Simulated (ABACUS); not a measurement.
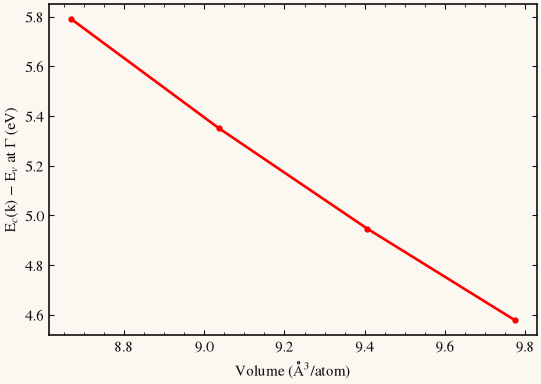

Lowest conduction level at Γ, counted from the valence-band top at Γ.

System: rocksalt MgO, space group Fm-3m, 2 atoms in the primitive cell. The cell is scaled uniformly. Method: revTPSS, SG15 ONCV 1.2 PBE, no spin polarisation, no spin-orbit coupling, 7×7×7 k mesh, 1320 eV cutoff, Fermi-Dirac smearing of 0.05 eV (ABACUS).

Q: How does this level move from 8.67 Å³/atom to 9.77 Å³/atom?

A: Γ falls by 1.21 eV.

Q: What is the deformation potential dE/d ln V?

A: A straight line against ln V has a slope of −10.1 eV at Γ.

The values:
```
      volume  Γ (eV)
8.67 Å³/atom    5.79
9.04 Å³/atom    5.35
9.41 Å³/atom    4.95
9.77 Å³/atom    4.58
```

The potentials were made for another functional. LDA, GGA and most meta-GGA functionals understate gaps. The cell is a database's computed one.

Time and hardware: 4 timed runs behind this (revTPSS equation of state; inputs of 2 atoms) took 5.5 to 5.7 s of wall time each, on 4 MPI ranks of Intel Xeon 6975P-C (Granite Rapids). The hosts were shared, so the times are rough.
